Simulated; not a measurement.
# A muon in PbF₂: site and zero-field signal

A positive muon was put into PbF₂ as a hydrogen nucleus and the atoms around it relaxed (PBE, 25 atoms, positive charge). The curve is the spin polarisation of such muons in a powder without a field. Only the two nearest nuclei were taken into account, and all of them at rest. The muon's own zero-point motion, large for so light a particle, is left out.

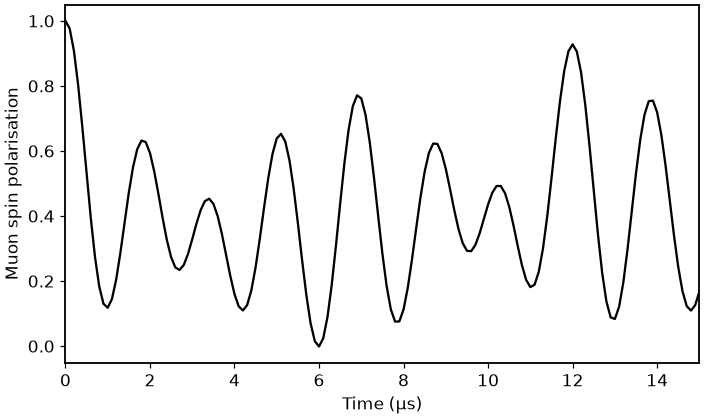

The relaxed muon sits 1.08 Å from a ¹⁹F nucleus and 1.23 Å from the next ¹⁹F. The polarisation falls to 0.12 at 1.0 µs and then oscillates. With the nuclei 5 % further away the pattern would be slower by a factor of 1.16, since the dipolar frequency (0.287 MHz here) goes as 1/r³. The muon was started from two positions. Both led to the same energy to within 3 meV.

Values given without a source come from calculations.

Measured cost of the runs behind these results (relaxation of atoms and fields at the nuclei, PBE, HPb8F16, 25 atoms, charge +1, k-mesh 2×2×2, cutoff 420 eV): 2 runs, 2 to 3.3 min each, on 2 threads of Arm Neoverse V1, shared host.
